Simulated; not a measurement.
# Pt: a test of stability by relaxation, part 3 of 3

The task, for Pt: break the symmetry and see whether a relaxation comes back.

DFT PBEsol, scalar-relativistic, plane waves, PAW. Earlier steps stand in the parts before.

### 8 Relaxing from there

input.yaml

```yaml
crystal:
  lattice:
    - [-1.5451551376, 1.5651386084, 1.6027721765]
    - [1.5156892706, -1.547243037, 1.5554107382]
    - [1.5608624555, 1.562950355, -1.5848766051]
  atoms:
    - { symbol: Pt, position: [0.0, 0.0, 0.0] }
basis:
  ecutwfc: 420
kpoints:
  mp_grid: { grid: [16, 16, 16] }
hamiltonian:
  xc: pbesol
scf:
  occupations: { method: gaussian, width: 0.15 }
output:
  forces: true
  stress: true
  eigenvalues: true
relax:
  adjacent_minimum: "off"
  f_tol: 0.01
  max_steps: 80
  cell: { stress_tol: 0.1 }
```

The run is started by

```console
$ dft run input.yaml --threads 2 --pin off --max-ram 5120MiB --backend cpu --events-out ev --progress --plain --runs-dir out
```

Log:

```text
Warning: RAYON_NUM_THREADS=2 ignored (pool sized by the plan → 2); use --threads N
Engine: dft, aarch64-unknown-linux-gnu
Pseudopotentials: kind: paw
Pseudopotential: Pt, paw, valence charge 18, recommended cutoff 420 eV (normal), Pt.paw
Functional definition: PBEsol
  exchange = pbesol_x
  correlation = pbesol_c
Crystal: 1 atoms, lattice volume = 15.194 Å³
Basis set: ecut = 420 eV, 321 PW (Γ), exchange–correlation on 40×36×40 points (8 copies of the dense FFT grid, shifted against one another)
Bands: 13, of which v1, the nominal top of the filled ones, is band 9 counted from 1 (8 counted from 0)
Symmetry: 2 space group operations
Space group: P-1 (ITA 2), of the structure as read, at distance tolerance 2.5e-5 Å
k-points: 2052 of 4096
Non-local potential: Pt, projectors of the file, l = 0: 3, l = 1: 2, l = 2: 2, l = 3: 1
PAW form: soft (Blöchl's): semilocal exchange-correlation on the pseudo side does not see the compensation charge
PAW frozen core: Pt, regenerated for the run's functional, and the local potential with it (the file was generated under x = pbe(κ = 0.804, μ = 0.2195149727645171), c = pbe(β = 0.06672455060314922))
PAW one-centre angular grid: Pt, 590 points (default); XC on 64 Gauss nodes
Initial density: superposition of atomic densities (neutral atoms: chi_scale 0, normalization atom), corrected by the library's trained network
Initial wavefunctions: pseudopotential atomic-orbital guess
Functional: x = pbesol(κ = 0.804, μ = 0.12345679012345678), c = pbesol(β = 0.046)
SCF iter   1: F=—  HF=-12383.702950 eV  |F-HF|=—  |Δ(HF+E_count)|=         —  Δρ=5.37e-3  dr2=2.79e-3  ethr=1.77e-3  ⟨swp⟩=5.0  Hψ=144042  notcnv=0
preconditioner: auto → none  [metal: Δε(μ)=0.001 eV  Ē_g=13.996 eV  σ=0.150 eV  W_gap=0.00  n_scr=0 (ndim 8)  ℏωp=30.1 eV  f_vac=0.000  D(μ)=1.35/eV (n_scr^D=14)]
SCF iter   2: F=—  HF=-12383.702248 eV  |F-HF|=—  |Δ(HF+E_count)|=   7.02e-4  Δρ=2.01e-3  dr2=1.62e-4  ethr=1.55e-5  ⟨swp⟩=2.5  Hψ=55870  notcnv=0
SCF iter   3: F=—  HF=-12383.702285 eV  |F-HF|=—  |Δ(HF+E_count)|=   3.74e-5  Δρ=1.02e-3  dr2=3.29e-5  ethr=8.99e-7  ⟨swp⟩=2.8  Hψ=47098  notcnv=0
SCF iter   4: F=—  HF=-12383.702310 eV  |F-HF|=—  |Δ(HF+E_count)|=   2.50e-5  Δρ=2.50e-4  dr2=1.87e-6  ethr=1.83e-7  ⟨swp⟩=1.0  Hψ=26651  notcnv=0
iter 5 did not close the SCF: its close was put off for the readings that it lacked (scf_convergence_deferred on its scf_iter line)
SCF iter   5: F=-12383.702312 eV  HF=-12383.702312 eV  |F-HF|=3.10e-8  |Δ(HF+E_count)|=   1.92e-6  Δρ=3.42e-5  dr2=3.74e-8  ethr=1.04e-8  ⟨swp⟩=2.1  Hψ=44006  notcnv=0
SCF iter   6: F=-12383.702312 eV  HF=-12383.702312 eV  |F-HF|=8.55e-11  |Δ(HF+E_count)|=   3.40e-8  Δρ=2.74e-6  dr2=3.16e-10  ethr=2.08e-10  ⟨swp⟩=2.1  Hψ=88438  notcnv=0
SCF 1 converged in 6 iterations: F = -12383.702312 eV  dr2 = 3.16e-10
relax step   1: F+E_penalty+E_count = -12383.70231242 eV  Δ(F+E_penalty+E_count) = +0.000e0 eV  max|allowed force component| = 0.000e0 eV/Å  Δτ_max = 0.0000 Å  P = +0.584 GPa  Ω = 15.194 Å³  (6 SCF iters, dr2 threshold 1.00e-7 eV, accepted)
Crystal: 1 atoms, lattice volume = 15.235 Å³
Basis set: ecut = 420 eV, 313 PW (Γ), exchange–correlation on 40×36×40 points (8 copies of the dense FFT grid, shifted against one another)
Initial density: handed on by an earlier stage of this run
Initial wavefunctions: those handed on with the density
iter 1 solved again at ethr=7.39e-6 eV; its pass at ethr=3.10e-3 eV (dr2=1.33e-3 eV) is discarded
SCF iter   1: F=—  HF=-12383.711963 eV  |F-HF|=—  |Δ(HF+E_count)|=         —  Δρ=5.91e-3  dr2=1.20e-3  ethr=7.39e-6  ⟨swp⟩=1.9  Hψ=194345  notcnv=0
preconditioner: auto → none  [metal: Δε(μ)=0.003 eV  Ē_g=13.986 eV  σ=0.150 eV  W_gap=0.01  n_scr=2 (ndim 8)  ℏωp=30.1 eV  f_vac=0.000  D(μ)=1.38/eV (n_scr^D=16)]
SCF iter   2: F=—  HF=-12383.711695 eV  |F-HF|=—  |Δ(HF+E_count)|=   2.67e-4  Δρ=2.55e-3  dr2=1.67e-4  ethr=6.66e-6  ⟨swp⟩=1.0  Hψ=26676  notcnv=0
SCF iter   3: F=—  HF=-12383.711674 eV  |F-HF|=—  |Δ(HF+E_count)|=   2.09e-5  Δρ=4.33e-4  dr2=5.96e-6  ethr=9.25e-7  ⟨swp⟩=1.0  Hψ=26676  notcnv=0
SCF iter   4: F=—  HF=-12383.711674 eV  |F-HF|=—  |Δ(HF+E_count)|=   2.42e-7  Δρ=8.39e-5  dr2=8.66e-7  ethr=3.31e-8  ⟨swp⟩=2.1  Hψ=39513  notcnv=0
SCF iter   5: F=-12383.711674 eV  HF=-12383.711674 eV  |F-HF|=4.47e-10  |Δ(HF+E_count)|=   2.74e-7  Δρ=1.81e-5  dr2=1.15e-8  ethr=5.56e-10  ⟨swp⟩=3.0  Hψ=99437  notcnv=0
SCF 2 converged in 5 iterations: F = -12383.711674 eV  dr2 = 1.15e-8
relax step   2: F+E_penalty+E_count = -12383.71167372 eV  Δ(F+E_penalty+E_count) = -9.361e-3 eV  max|allowed force component| = 0.000e0 eV/Å  Δτ_max = 0.0000 Å  P = -0.385 GPa  Ω = 15.235 Å³  energy of the carried Pulay correction = -1.991e-5 eV  (5 SCF iters, dr2 threshold 1.00e-7 eV, accepted)
Crystal: 1 atoms, lattice volume = 15.209 Å³
Basis set: ecut = 420 eV, 303 PW (Γ), exchange–correlation on 40×36×40 points (8 copies of the dense FFT grid, shifted against one another)
iter 1 solved again at ethr=2.00e-5 eV; its pass at ethr=3.10e-3 eV (dr2=3.61e-3 eV) is discarded
SCF iter   1: F=—  HF=-12383.729463 eV  |F-HF|=—  |Δ(HF+E_count)|=         —  Δρ=8.85e-3  dr2=3.28e-3  ethr=2.00e-5  ⟨swp⟩=2.1  Hψ=192572  notcnv=0
preconditioner: auto → none  [metal: Δε(μ)=0.001 eV  Ē_g=14.047 eV  σ=0.150 eV  W_gap=0.00  n_scr=4 (ndim 8)  ℏωp=30.1 eV  f_vac=0.000  D(μ)=1.46/eV (n_scr^D=16)]
SCF iter   2: F=—  HF=-12383.728557 eV  |F-HF|=—  |Δ(HF+E_count)|=   9.07e-4  Δρ=3.59e-3  dr2=3.69e-4  ethr=1.82e-5  ⟨swp⟩=1.5  Hψ=33259  notcnv=0
SCF iter   3: F=—  HF=-12383.728517 eV  |F-HF|=—  |Δ(HF+E_count)|=   3.93e-5  Δρ=8.13e-4  dr2=2.64e-5  ethr=2.05e-6  ⟨swp⟩=1.9  Hψ=39192  notcnv=0
SCF iter   4: F=—  HF=-12383.728504 eV  |F-HF|=—  |Δ(HF+E_count)|=   1.35e-5  Δρ=2.05e-4  dr2=2.78e-6  ethr=1.47e-7  ⟨swp⟩=2.1  Hψ=37223  notcnv=0
SCF iter   5: F=-12383.728503 eV  HF=-12383.728503 eV  |F-HF|=3.00e-9  |Δ(HF+E_count)|=   5.78e-7  Δρ=2.17e-5  dr2=1.63e-8  ethr=5.56e-10  ⟨swp⟩=3.0  Hψ=106855  notcnv=0
SCF 3 converged in 5 iterations: F = -12383.728503 eV  dr2 = 1.63e-8
relax step   3: F+E_penalty+E_count = -12383.72850336 eV  Δ(F+E_penalty+E_count) = -1.683e-2 eV  max|allowed force component| = 0.000e0 eV/Å  Δτ_max = 0.0000 Å  P = -0.096 GPa  Ω = 15.209 Å³  energy of the carried Pulay correction = -1.040e-5 eV  (5 SCF iters, dr2 threshold 1.00e-7 eV, accepted)
[... from here on, the SCF cycles and remarks between the steps are left out ...]
relax step   4: F+E_penalty+E_count = -12383.78197938 eV  Δ(F+E_penalty+E_count) = -5.348e-2 eV  max|allowed force component| = 0.000e0 eV/Å  Δτ_max = 0.0000 Å  P = +0.837 GPa  Ω = 15.124 Å³  energy of the carried Pulay correction = +2.452e-5 eV  (6 SCF iters, dr2 threshold 1.00e-7 eV, accepted)
relax step   5: F+E_penalty+E_count = -12383.79586118 eV  Δ(F+E_penalty+E_count) = -1.388e-2 eV  max|allowed force component| = 0.000e0 eV/Å  Δτ_max = 0.0000 Å  P = +1.088 GPa  Ω = 15.157 Å³  energy of the carried Pulay correction = +1.120e-5 eV  (5 SCF iters, dr2 threshold 1.00e-7 eV, accepted)
relax step   6: F+E_penalty+E_count = -12383.80941260 eV  Δ(F+E_penalty+E_count) = -1.355e-2 eV  max|allowed force component| = 0.000e0 eV/Å  Δτ_max = 0.0000 Å  P = -1.609 GPa  Ω = 15.292 Å³  energy of the carried Pulay correction = -3.629e-5 eV  (5 SCF iters, dr2 threshold 1.00e-7 eV, accepted)
relax step   7: F+E_penalty+E_count = -12383.80998074 eV  Δ(F+E_penalty+E_count) = -5.681e-4 eV  max|allowed force component| = 0.000e0 eV/Å  Δτ_max = 0.0000 Å  P = -0.169 GPa  Ω = 15.212 Å³  energy of the carried Pulay correction = -5.291e-6 eV  (4 SCF iters, dr2 threshold 1.00e-7 eV, accepted)
relax step   8: F+E_penalty+E_count = -12383.80999501 eV  Δ(F+E_penalty+E_count) = -1.427e-5 eV  max|allowed force component| = 0.000e0 eV/Å  Δτ_max = 0.0000 Å  P = +0.001 GPa  Ω = 15.203 Å³  energy of the carried Pulay correction = -1.592e-6 eV  (3 SCF iters, dr2 threshold 1.00e-7 eV, accepted)
relax step   9: F+E_penalty+E_count = -12383.81019364 eV  Δ(F+E_penalty+E_count) = -1.986e-4 eV  max|allowed force component| = 0.000e0 eV/Å  Δτ_max = 0.0000 Å  P = +0.077 GPa  Ω = 15.203 Å³  stress off target by 1.44e-1 GPa  SCF on the basis re-selected at this cell (its energy is not comparable with the rows above)  (6 SCF iters)
relax step  10: F+E_penalty+E_count = -12383.81019575 eV  Δ(F+E_penalty+E_count) = -2.108e-6 eV  max|allowed force component| = 0.000e0 eV/Å  Δτ_max = 0.0000 Å  P = +0.003 GPa  Ω = 15.208 Å³  energy of the carried Pulay correction = -1.587e-6 eV  (2 SCF iters, dr2 threshold 5.16e-8 eV, accepted)
iter 1 solved again at ethr=1.31e-8 eV; its pass at ethr=3.10e-3 eV (dr2=2.35e-6 eV) is discarded
SCF iter   1: F=—  HF=-12383.810196 eV  |F-HF|=—  |Δ(HF+E_count)|=         —  Δρ=3.83e-5  dr2=4.37e-8  ethr=1.31e-8  ⟨swp⟩=2.8  Hψ=214955  notcnv=0
SCF iter   2: F=—  HF=-12383.810197 eV  |F-HF|=—  |Δ(HF+E_count)|=   1.01e-6  Δρ=1.83e-5  dr2=9.27e-9  ethr=2.43e-10  ⟨swp⟩=1.0  Hψ=27308  notcnv=0
SCF iter   3: F=—  HF=-12383.810197 eV  |F-HF|=—  |Δ(HF+E_count)|=   2.27e-9  Δρ=2.26e-6  dr2=5.86e-10  ethr=5.15e-11  ⟨swp⟩=1.0  Hψ=26756  notcnv=0
SCF iter   4: F=-12383.810197 eV  HF=-12383.810197 eV  |F-HF|=1.09e-11  |Δ(HF+E_count)|=  1.53e-10  Δρ=5.06e-7  dr2=1.95e-11  ethr=1.00e-12  ⟨swp⟩=3.0  Hψ=108964  notcnv=0
SCF 11 converged in 4 iterations: F = -12383.810197 eV  dr2 = 1.95e-11
relax step  11: F+E_penalty+E_count = -12383.81019683 eV  Δ(F+E_penalty+E_count) = -1.084e-6 eV  max|allowed force component| = 0.000e0 eV/Å  Δτ_max = 0.0000 Å  P = +0.002 GPa  Ω = 15.208 Å³  stress off target by 7.18e-3 GPa  SCF on the basis re-selected at this cell (its energy is not comparable with the rows above)  (4 SCF iters)
basis re-selected at this cell: Δ(F+E_penalty+E_count) = -1.084e-6 eV, ΔP = -0.000 GPa vs the last step (what re-selecting the basis moved, of the pressure what is left beyond the Pulay correction that the steps carried, after the strain that the cell walked since its last selection, with what the two solves' SCF thresholds leave and, on support functions, any second-order correction that the steps lacked; it is no measure of the basis error at this ecutwfc). This SCF's stress stands 7.18e-3 GPa from its target on what of the cell is left free (relax.cell.stress_tol is 1.00e-1 GPa) and its largest allowed force component is 0.00e0 eV/Å (relax.f_tol is 1.00e-2 eV/Å): within both
SCF converged after 4 iterations
Free energy (F): -12383.810197 eV
Harris-Foulkes:  -12383.810197 eV  (|F-HF|=1.09e-11)
Internal energy: -12383.796238 eV  (E = F + TS)
E sigma→0 (E₀):  -12383.803217 eV
Entropy (-TS):   -0.013959 eV (-13.959 meV/atom)
Fermi energy:    22.905495 eV
--- Per-component energies (eV) ---
  E_band       = -136.806002
  E_kinetic    = 638.102925
  E_local      = -1484.072360  (includes V_loc(G=0)·N_el)
  E_nonlocal   = 202.777398
  E_hartree    = 550.057273
  E_xc         = -260.519143
  E_vxc        = -302.645936  (∫ρ·V_xc dr)
  E_paw        = -9316.323303  (= ΣΔE_a)
  E_vpaw       = -291.082567  (= ΣTr[D̂ρ^β])
  E_aug_tail   = 0.000177  (compensation charges beyond the density's cutoff)
  E_ewald      = -2714.106186
  E_core_change = 0.286981  (= ΣΔE_core)
  E_smearing   = -0.013959  (= −TS)
  E_closure    = 0.000000  (closes the sum)
  Σ components = -12383.810197   (vs F -12383.810197, Δ=0.00e0)
--- Forces (eV/Å), atoms counted from 1 ---
  atom   1  Pt     0.00000000     0.00000000     0.00000000
  max |Σ_I F_I| component: 0.00e0 eV/Å
--- Stress (GPa, compression-positive) ---
       -0.000591       0.000173      -0.000399
        0.000173       0.007170      -0.000254
       -0.000399      -0.000254       0.000540
  P = ⅓ Tr σ = 0.0024 GPa (0.024 kbar)
--- Band table (eV; the first three rows and the last of 2052) ---
  k-point 0: bands = ["-75.6215", "-29.6266", "-29.5228", "-29.5227", "12.7537", "17.9068", "19.6593", "20.0629", "20.0649", "22.5491", "38.3951", "38.3993", "43.5307"]
  k-point 1: bands = ["-75.6198", "-29.6438", "-29.5293", "-29.5288", "12.9401", "17.9680", "19.7107", "20.0243", "20.0253", "22.4633", "38.6358", "38.6849", "43.1540"]
  k-point 2: bands = ["-75.6150", "-29.6967", "-29.5458", "-29.5440", "13.4796", "18.0804", "19.6020", "20.0021", "20.1907", "22.2496", "39.1929", "39.5076", "41.9874"]
  k-point 2051: bands = ["-75.5661", "-29.8976", "-29.8972", "-29.8300", "15.9348", "16.2420", "23.1597", "23.1603", "23.6986", "28.3535", "28.3622", "34.8127", "35.4004"]
--- Relaxed structure (9 steps of the walk, 9 accepted, 2 SCFs on fresh bases) ---
  F+E_penalty+E_count = -12383.81019683 eV   max|allowed force component| = 0.000e0 eV/Å   (the final SCF, on the basis selected at the relaxed cell)
  cell:  # Å, volume = 15.2077 Å³
    - [-1.3508698547079394, 1.6761207413808683, 1.6787781713099692]
    - [1.3542941277571898, -1.676120265459528, 1.6760208420042728]
    - [1.3490340847516107, 1.67759626521021, -1.6787716658460992]
  atoms:
    - { symbol: Pt, position: [0.0, 0.0, 0.0] }
```

Wall time 2.3 min (2 threads of Arm Neoverse V2, shared host); peak memory 0.71 GiB.

Step by step:

| step | energy from step 1 (eV/cell) | largest force component (eV/Å) | pressure (GPa) | volume (Å³) |
| --- | --- | --- | --- | --- |
| 1 | 0.0000 | 0.0000 | 0.58 | 15.19 |
| 2 | -0.0094 | 0.0000 | -0.38 | 15.24 |
| 3 | -0.0262 | 0.0000 | -0.10 | 15.21 |
| 4 | -0.0797 | 0.0000 | 0.84 | 15.12 |
| 5 | -0.0935 | 0.0000 | 1.09 | 15.16 |
| 6 | -0.1071 | 0.0000 | -1.61 | 15.29 |
| 7 | -0.1077 | 0.0000 | -0.17 | 15.21 |
| 8 | -0.1077 | 0.0000 | 0.00 | 15.20 |
| 9 | -0.1079 | 0.0000 | 0.08 | 15.20 |
| 10 | -0.1079 | 0.0000 | 0.00 | 15.21 |
| 11 | -0.1079 | 0.0000 | 0.00 | 15.21 |

Step 1 is the start. Steps 9, 11 each repeat the geometry before them on a plane-wave basis chosen anew, so the energy can jump there without any move.

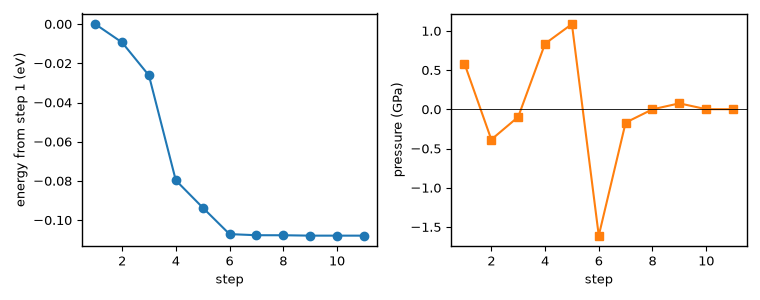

Energy and pressure along the relaxation.

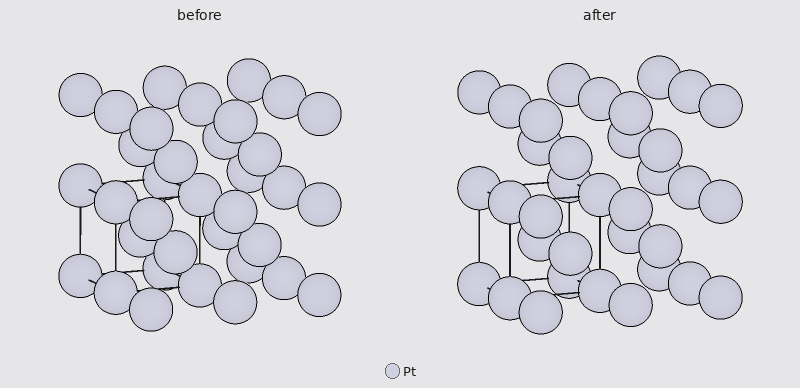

Before and after, at one scale.

|  | before | after | change |
| --- | --- | --- | --- |
| a (Å) | 2.721 | 2.730 | +0.3 % |
| b (Å) | 2.667 | 2.730 | +2.4 % |
| c (Å) | 2.719 | 2.730 | +0.4 % |
| α (°) | 110.32 | 120.64 | +9.4 % |
| β (°) | 109.80 | 104.21 | -5.1 % |
| γ (°) | 108.23 | 104.18 | -3.7 % |
| volume (Å³/atom) | 15.19 | 15.21 | +0.1 % |
| shortest distance (Å) | 2.667 | 2.703 | +1.4 % |
| space group (0.01 Å) | P-1 | I4/mmm | changed |

### 9 Outcome

This closing draws on all 3 parts. Changes of volume or cell count from the first structure of part 1.

```
                                                                           quantity                                       value
                  cost of the disturbance (test of stability by relaxation, step 3)                               16.0 meV/atom
end of the relaxation, from the reference (test of stability by relaxation, step 3)                             -104.8 meV/atom
                        final space group (test of stability by relaxation, step 3)  I4/mmm (tolerance 0.05 Å; reference Im-3m)
                            volume change (test of stability by relaxation, step 3)                                     +0.06 %
                  cost of the disturbance (test of stability by relaxation, step 6)                                3.1 meV/atom
end of the relaxation, from the reference (test of stability by relaxation, step 6)                             -104.8 meV/atom
                        final space group (test of stability by relaxation, step 6)  I4/mmm (tolerance 0.05 Å; reference Im-3m)
                            volume change (test of stability by relaxation, step 6)                                     +0.05 %
```

In words: Test of stability by relaxation, step 3: it ends 104.8 meV/atom below the reference in I4/mmm: the more symmetric structure was not the lowest nearby. Test of stability by relaxation, step 6: it ends 104.8 meV/atom below the reference in I4/mmm: the more symmetric structure was not the lowest nearby. Spin-orbit coupling is left out for Pt.
